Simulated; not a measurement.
# SnS₂: infrared lines

Berndtite-2T (SnS₂) in the trigonal space group P3̄m1; a = 3.632 Å and c = 5.699 Å. The modes were computed with LDA from force constants that density-functional perturbation theory gave on 3 × 3 × 2 wavevectors (a plane-wave cutoff of 420 eV and 9 × 9 × 4 k-points), at the computed lattice constants. Each line is drawn with a width of 10 cm⁻¹, chosen for the plot; the lines are those of transverse modes, and the longitudinal ones of polar modes lie higher.

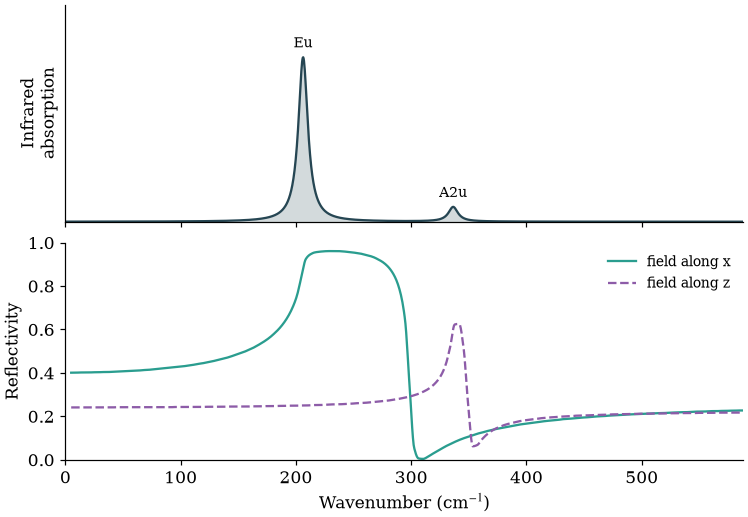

The primitive cell has three atoms, so there are 6 optical modes at the zone centre; they fall on four frequencies. In the infrared spectrum the Eu mode at 206.2 cm⁻¹ stands out. With the field along x more than 80 % of the light is reflected from about 205 to 290 cm⁻¹: the reststrahlen band. The reflectivity treats each mode as an oscillator whose damping is assumed to be 2 % of its frequency.

| frequency (cm⁻¹) | modes | symmetry | infrared (strongest = 100) |
| --- | --- | --- | --- |
| 206.2 | 2 | Eu | 100 |
| 212.8 | 2 | Eg | 0 |
| 307.2 | 1 | A1g | 0 |
| 336.4 | 1 | A2u | 8.9 |

The run (DFPT phonons, LDA, SnS2, 3 atoms, k-mesh 9×9×4, cutoff 420 eV, q-mesh 3×3×2) took 2.8 min on 4 threads of Arm Neoverse V1, shared host.
